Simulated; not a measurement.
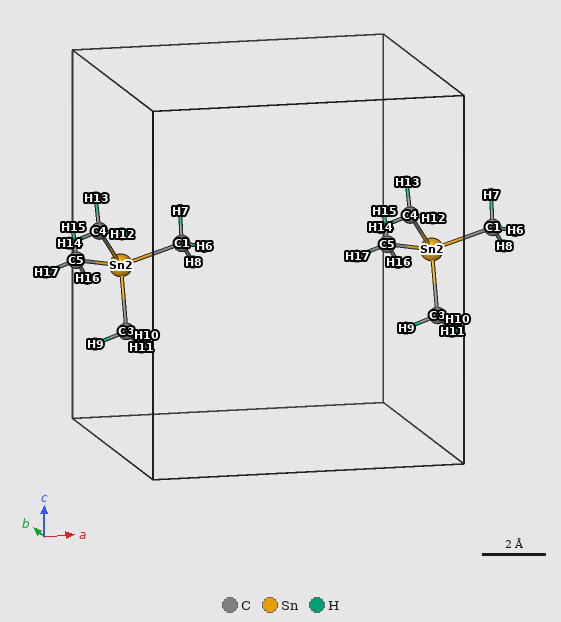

**Figure 1.** The structure (ball-and-stick view of the cell of the calculation, with the vacuum cut short, seen slightly off an axis; atoms are numbered from 1 in the order of the input). An atom can appear more than once, as a periodic image.

# Single-point calculation, with input and output: SnH12C4

SnH12C4 (molecule in a box, 17 atoms in the cell), computed with DFT PBE, scalar-relativistic, plane waves, PAW, no spin polarisation.

The structure derives from an entry of the Crystallography Open Database. It belongs to a series of runs on one base structure; here: the molecular layer at its places in the relaxed adsorbed structure. Figures and captions count atoms from 1; the log counts them from 0 in places.

### Output
```
Engine: dft, x86_64-unknown-linux-gnu
Pseudopotentials: kind: paw
Pseudopotential: C, paw, valence charge 4, recommended cutoff 420 eV (normal), C.paw
Pseudopotential: Sn, paw, valence charge 14, recommended cutoff 420 eV (normal), Sn.paw
Pseudopotential: H, paw, valence charge 1, recommended cutoff 420 eV (normal), H.paw
Functional definition: PBE
  parameter kappa = 0.804
  parameter beta = 0.06672455060314922
  exchange = pbe_x(kappa = kappa, mu = beta*pi^2/3)
  correlation = pbe_c(beta = beta)
Crystal: 17 atoms, lattice volume = 2959.261 Å³
Basis set: ecut = 420 eV, 57865 PW (Γ), exchange–correlation on 144×144×384 points (8 copies of the dense FFT grid, shifted against one another)
Bands: 38, of which v1, the nominal top of the filled ones, is band 21 counted from 1 (20 counted from 0)
Symmetry: 1 space group operations
Space group: P1 (ITA 1), of the structure as read, at distance tolerance 1.4e-4 Å
k-points: 4
Non-local potential: C, projectors of the file, l = 0: 2, l = 1: 2, l = 2: 1
Non-local potential: Sn, projectors of the file, l = 0: 2, l = 1: 2, l = 2: 2, l = 3: 2
Non-local potential: H, projectors of the file, l = 0: 2, l = 1: 1
PAW form: soft (Blöchl's): semilocal exchange-correlation on the pseudo side does not see the compensation charge
PAW one-centre angular grid: C, 110 points (default); XC on 64 Gauss nodes
PAW one-centre angular grid: Sn, 590 points (default); XC on 64 Gauss nodes
PAW one-centre angular grid: H, 110 points (default); XC on 64 Gauss nodes
Initial density: superposition of atomic densities (neutral atoms: chi_scale 0, normalization atom), corrected by the library's trained network
Initial wavefunctions: pseudopotential atomic-orbital guess
Functional: x = pbe(κ = 0.804, μ = 0.2195149727645171), c = pbe(β = 0.06672455060314922)
SCF iter   1: F=—  HF=-7220.275074 eV  |F-HF|=—  |Δ(HF+E_count)|=         —  Δρ=8.32e-4  dr2=7.91e-2  ethr=1.77e-3  p=0.012 e·Å  D=7.31e-4 V/Å  ΔV_dip=-0.02 eV  dr2_dipole=1.53e-5  V_vac-E_F(+/−)=4.18/4.20 eV  ⟨swp⟩=20.0  Hψ=1545  notcnv=0
efield: sawtooth ramp at fractional position 0.1227 (placed from the atoms, in the widest stretch of the axis that holds none; the zero of the levels goes with the place), width 0.0400; the density the first Hamiltonian is built on has a dipole p = 0.012 e·Å; the dipole correction subtracts the counter field D = 7.31e-4 V/Å, which shifts the + side's vacuum level by -0.02 eV against the − side's; the planar-averaged density in the ramp window peaks in size at 2.8e-7 e/Å³
preconditioner: auto → Resta (q_TF=auto, 1.342 Å⁻¹)  ε∞=1.1  [insulator: Δε(μ)=5.299 eV  Ē_g=10.969 eV  σ=0.100 eV  W_gap=1.00  n_scr=110 (ndim 8)  ℏωp=3.7 eV  f_vac=0.870  D(μ)=0.00/eV (n_scr^D=0)  ε∞_Penn≈1.1  vacuum switching on, ρ_ref=8.7e-3 e/Å³]
SCF iter   2: F=—  HF=-7220.266634 eV  |F-HF|=—  |Δ(HF+E_count)|=   8.44e-3  Δρ=4.60e-4  dr2=1.13e-2  ethr=1.88e-4  p=0.023 e·Å  D=1.40e-3 V/Å  ΔV_dip=-0.04 eV  dr2_dipole=1.79e-6  V_vac-E_F(+/−)=3.90/3.94 eV  ⟨swp⟩=2.0  Hψ=250  notcnv=0  defer=36
SCF iter   3: F=—  HF=-7220.274989 eV  |F-HF|=—  |Δ(HF+E_count)|=   8.36e-3  Δρ=1.35e-4  dr2=1.32e-3  ethr=2.69e-5  p=0.028 e·Å  D=1.69e-3 V/Å  ΔV_dip=-0.05 eV  dr2_dipole=2.85e-7  V_vac-E_F(+/−)=3.80/3.84 eV  ⟨swp⟩=2.0  Hψ=178  notcnv=0  defer=36
SCF iter   4: F=—  HF=-7220.277677 eV  |F-HF|=—  |Δ(HF+E_count)|=   2.69e-3  Δρ=5.60e-5  dr2=1.16e-4  ethr=3.14e-6  p=0.030 e·Å  D=1.85e-3 V/Å  ΔV_dip=-0.05 eV  dr2_dipole=5.00e-8  V_vac-E_F(+/−)=3.72/3.77 eV  ⟨swp⟩=2.0  Hψ=194  notcnv=0  defer=36
SCF iter   5: F=—  HF=-7220.277736 eV  |F-HF|=—  |Δ(HF+E_count)|=   5.89e-5  Δρ=1.65e-5  dr2=7.67e-6  ethr=2.75e-7  p=0.030 e·Å  D=1.82e-3 V/Å  ΔV_dip=-0.05 eV  dr2_dipole=1.46e-8  V_vac-E_F(+/−)=3.72/3.77 eV  ⟨swp⟩=3.0  Hψ=217  notcnv=0  defer=36
SCF iter   6: F=—  HF=-7220.277858 eV  |F-HF|=—  |Δ(HF+E_count)|=   1.22e-4  Δρ=6.16e-6  dr2=1.55e-6  ethr=1.83e-8  p=0.030 e·Å  D=1.84e-3 V/Å  ΔV_dip=-0.05 eV  dr2_dipole=1.11e-8  V_vac-E_F(+/−)=3.71/3.76 eV  ⟨swp⟩=2.0  Hψ=204  notcnv=0  defer=45
SCF iter   7: F=-7220.277858 eV  HF=-7220.277858 eV  |F-HF|=1.83e-7  |Δ(HF+E_count)|=   3.59e-7  Δρ=1.57e-6  dr2=4.61e-8  ethr=2.38e-10  p=0.030 e·Å  D=1.83e-3 V/Å  ΔV_dip=-0.05 eV  dr2_dipole=4.13e-11  V_vac-E_F(+/−)=3.71/3.76 eV  ⟨swp⟩=23.0  Hψ=1591  notcnv=0
SCF 1 converged in 7 iterations: F = -7220.277858 eV  dr2 = 4.61e-8
  greatest PAW one-centre occupation: 0.991 electrons in one spin orbital (limit 2), on the Sn atom at site 1 (counted from 0), in its partial waves of l = 2
SCF converged after 7 iterations
Free energy (F): -7220.277858 eV
Harris-Foulkes:  -7220.277858 eV  (|F-HF|=1.83e-7)
Internal energy: -7220.277858 eV  (E = F + TS)
E sigma→0 (E₀):  -7220.277858 eV
Fermi energy:    -3.409936 eV
Dipole field:    D = 0.001830 V/Å  (p = 0.029920 e·Å, saw-weighted, corrected)
Work function:   Φ+ = 3.7132 eV   Φ− = 3.7642 eV
Levels:          The Fermi level and band energies are counted from a zero that moves with the ramp; work functions are not
--- Per-component energies (eV) ---
  E_band       = -578.992143
  E_kinetic    = 713.891650
  E_local      = -10988.608437  (includes V_loc(G=0)·N_el)
  E_nonlocal   = 96.833623
  E_hartree    = 5234.225538
  E_xc         = -680.497157
  E_vxc        = -470.418679  (∫ρ·V_xc dr)
  E_paw        = -4545.711502  (= ΣΔE_a)
  E_vpaw       = -399.107476  (= ΣTr[D̂ρ^β])
  E_aug_tail   = -0.016398  (compensation charges beyond the density's cutoff)
  E_efield     = 0.000027  (sawtooth field / dipole correction)
  E_vefield    = -0.006613  (∫n·V_field dr)
  E_ewald      = 2949.604798
  E_smearing   = -0.000000  (= −TS)
  E_closure    = 0.000000  (closes the sum)
  Σ components = -7220.277858   (vs F -7220.277858, Δ=0.00e0)
--- Forces (eV/Å), atoms counted from 1 ---
  atom   1  C     -0.00380206     0.04151307     0.05787167
  atom   2  Sn    -0.01766510    -0.23021390    -0.26866220
  atom   3  C      0.03010751     0.26946533     0.20024568
  atom   4  C      0.00818808     0.04867505     0.06924555
  atom   5  C      0.01361921     0.05795939     0.03337789
  atom   6  H     -0.00536880    -0.00029131     0.00236389
  atom   7  H      0.03411542    -0.00251129    -0.00462867
  atom   8  H      0.00557493     0.00157928     0.01038602
  atom   9  H      0.22205188    -0.04836339    -0.05961163
  atom  10  H     -0.05557663     0.11027575    -0.04995579
  atom  11  H     -0.19342797    -0.21758379    -0.01631137
  atom  12  H      0.00111371     0.00322839    -0.00238649
  atom  13  H     -0.02005453    -0.02962630     0.01476936
  atom  14  H     -0.00004864     0.00147827     0.00063155
  atom  15  H     -0.02093028     0.00940334    -0.03810843
  atom  16  H     -0.01101971    -0.01433738     0.03040315
  atom  17  H      0.01309648    -0.00068806     0.02044111
  max |Σ_I F_I| component: 7.13e-5 eV/Å
--- Band table (eV) ---
  k-point 0: bands = ["-24.4903", "-24.4887", "-24.4862", "-24.3964", "-24.3940", "-16.7534", "-16.1053", "-16.0978", "-15.9870", "-10.4484", "-9.4005", "-9.3887", "-9.3743", "-9.1673", "-9.1581", "-9.0094", "-8.9941", "-8.9823", "-6.1934", "-6.1810", "-5.9980", "-0.8247", "-0.0405", "0.3381", "0.4719", "0.5247", "0.6627", "0.7181", "0.7338", "1.0224", "1.1122", "1.1799", "1.3123", "1.3902", "1.4230", "1.6057", "1.6332", "1.6978"]
  k-point 1: bands = ["-24.4903", "-24.4887", "-24.4862", "-24.3964", "-24.3940", "-16.7533", "-16.1053", "-16.0979", "-15.9870", "-10.4482", "-9.4008", "-9.3884", "-9.3744", "-9.1676", "-9.1575", "-9.0098", "-8.9940", "-8.9817", "-6.1949", "-6.1817", "-5.9979", "-0.5990", "-0.1908", "0.1374", "0.4808", "0.6412", "0.6987", "0.7226", "0.8863", "1.0033", "1.0290", "1.0887", "1.1242", "1.2096", "1.2193", "1.3303", "1.4455", "1.5275"]
  k-point 2: bands = ["-24.4903", "-24.4887", "-24.4862", "-24.3964", "-24.3940", "-16.7533", "-16.1054", "-16.0978", "-15.9870", "-10.4482", "-9.4005", "-9.3883", "-9.3746", "-9.1670", "-9.1585", "-9.0085", "-8.9945", "-8.9823", "-6.1946", "-6.1822", "-5.9978", "-0.5924", "-0.1966", "0.1360", "0.5045", "0.6173", "0.7078", "0.7147", "0.9054", "0.9531", "1.0362", "1.0812", "1.1139", "1.1632", "1.2033", "1.3875", "1.4508", "1.5389"]
  k-point 3: bands = ["-24.4903", "-24.4887", "-24.4862", "-24.3964", "-24.3940", "-16.7533", "-16.1054", "-16.0979", "-15.9870", "-10.4480", "-9.4009", "-9.3881", "-9.3747", "-9.1673", "-9.1579", "-9.0089", "-8.9944", "-8.9817", "-6.1958", "-6.1831", "-5.9977", "-0.3186", "-0.0415", "-0.0383", "0.2821", "0.4282", "0.6661", "0.7529", "0.9357", "1.0072", "1.0370", "1.0500", "1.0832", "1.1482", "1.2886", "1.3299", "1.3858", "1.4202"]
```

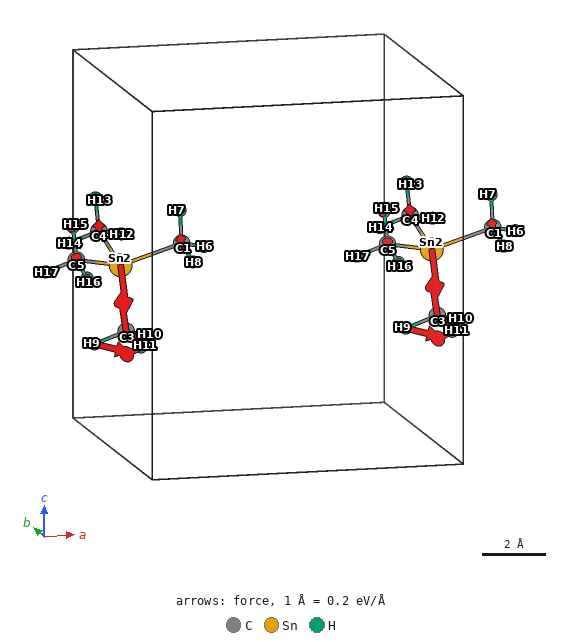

**Figure 2.** Forces on the atoms as red arrows (ball-and-stick view of the cell of the calculation, with the vacuum cut short, seen slightly off an axis; atoms are numbered from 1 in the order of the input); the smallest are left out. The largest act on Sn2 (0.35 eV/Å); C3 (0.34 eV/Å); H11 (0.29 eV/Å); H9 (0.23 eV/Å), among others. The geometry is not a stationary point of this energy.

This output came from the following input.

### The input
```yaml
crystal:
  lattice:
    - [10.2973427165, 0.0, 0.0]
    - [0.0, 10.2973427165, 0.0]
    - [0.0, 0.0, 27.9082713582]
  atoms:
    - { symbol: C, position: [0.2204915524, 0.4946884826, 0.666976063] }
    - { symbol: Sn, position: [0.0185489319, 0.4712093984, 0.6466799492] }
    - { symbol: C, position: [0.012560812, 0.3784243283, 0.5760772482] }
    - { symbol: C, position: [-0.082411169, 0.3484106892, 0.697666857] }
    - { symbol: C, position: [-0.0760677666, 0.6587124484, 0.6410531175] }
    - { symbol: H, position: [0.2681907096, 0.3997067085, 0.669383075] }
    - { symbol: H, position: [0.2275206265, 0.543317174, 0.7018445701] }
    - { symbol: H, position: [0.2711081712, 0.5535991706, 0.6400852072] }
    - { symbol: H, position: [-0.0884750508, 0.3793634824, 0.5631247601] }
    - { symbol: H, position: [0.0489764619, 0.2782467607, 0.5780341365] }
    - { symbol: H, position: [0.0751407468, 0.4367226688, 0.5522717987] }
    - { symbol: H, position: [-0.0343425464, 0.253634536, 0.7001869415] }
    - { symbol: H, position: [-0.0822797721, 0.3940409831, 0.7331778877] }
    - { symbol: H, position: [-0.183243701, 0.3337039685, 0.6862640211] }
    - { symbol: H, position: [-0.0741006451, 0.7086612859, 0.675787344] }
    - { symbol: H, position: [-0.0259311717, 0.7191732419, 0.614458989] }
    - { symbol: H, position: [-0.1773958508, 0.646345011, 0.6297988926] }
basis:
  ecutwfc: 420
kpoints:
  mp_grid: { grid: [2, 2, 1] }
hamiltonian:
  xc: pbe
scf:
  occupations: { method: gaussian, width: 0.1 }
output:
  forces: true
  eigenvalues: true
  write_density: true
  volumetric_format: npy
efield:
  axis: 3
  dipole_correction: true
  ramp_width: 0.04
```

Launched with:
```bash
dft run input.yaml --threads 4 --pin off --max-ram 10240MiB --backend cpu --events-out ev --progress --plain --runs-dir out
```

### Results in brief

- outcome: converged
- electrons treated: 42
- free energy: −7220.2779 eV
- Fermi energy: −3.410 eV
- gap on the k-point mesh: 5.17 eV
- largest force (length of the vector): 0.354 eV/Å
- hardware: 4 threads of Intel Xeon @ 2.90GHz (Ice Lake), 12 GiB of memory available, shared host
- wall time: 14 s (CPU time 50 s)
- peak memory: 3.2 GiB
